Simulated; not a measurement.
# Structure of TeO₂

TeO₂ (space group P4₁2₁2, No. 92), a = 4.754 Å and c = 7.390 Å. Cell and atoms were relaxed with PBEsol with D3(BJ) dispersion.

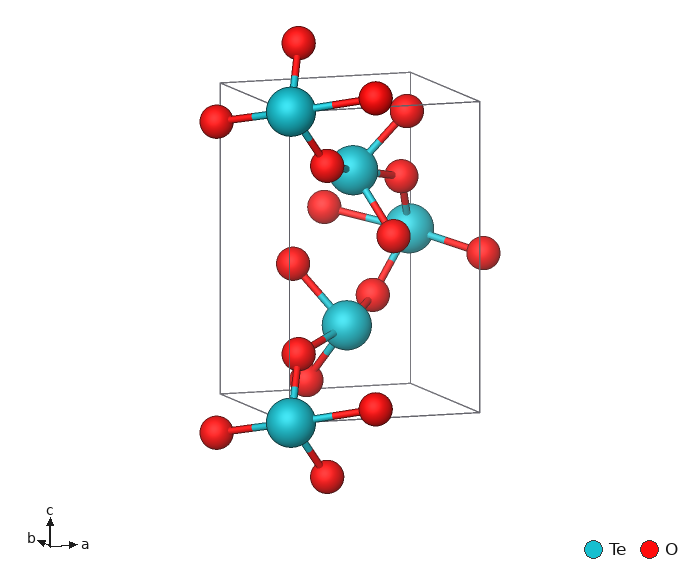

Thin lines mark the conventional cell. Atoms beyond the cell are drawn where they complete the neighbours of those inside.

Each Te has four O neighbours, two at 1.92 Å and two at 2.12 Å. Each O is bound to two Te. Taken together, the bonds run through the whole crystal in three dimensions.

With 4 formula units in a cell of 167.0 Å³ the density is 6.35 g/cm³.

Cost of the run (cell relaxation, PBEsol+D3(BJ), TeO2, 12 atoms, k-mesh 4×4×4, cutoff 420 eV): 47 s of wall time on 8 threads of Arm Neoverse V1, shared host.
